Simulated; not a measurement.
# How LiMg reflects light

LiMg (space group R3̄m, No. 166), a = 3.092 Å and c = 15.243 Å. The program computed the response with PBE, for independent particles, on a mesh of 15 × 15 × 15 k-points. The carriers enter as a Drude term with a damping of 0.05 eV, which is set by hand. The field points across the optic axis.

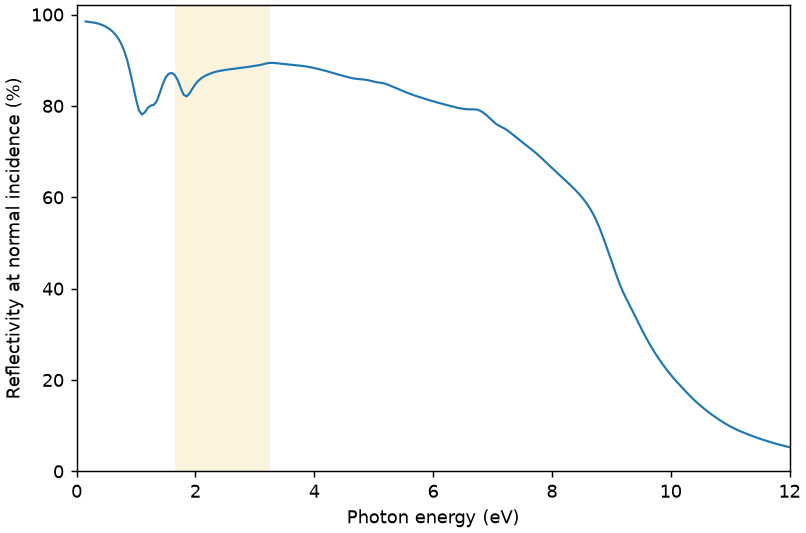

At 0.5 eV the metal reflects 97 % of the light. Within the visible range (shaded) the value runs between 82 and 89 %. Reflectivity falls under one half at 8.9 eV. The carriers alone would have a plasma energy of 7.1 eV; transitions between bands shape the curve as well.

Local fields are left out. Whether LiMg takes this structure at room conditions isn't tested here.

The run (SCF and optical response, PBE, LiMg, 2 atoms, k-mesh 11×11×11, cutoff 420 eV, dense mesh 15×15×15) took 10 min on 2 threads of Arm Neoverse N1, overloaded host.
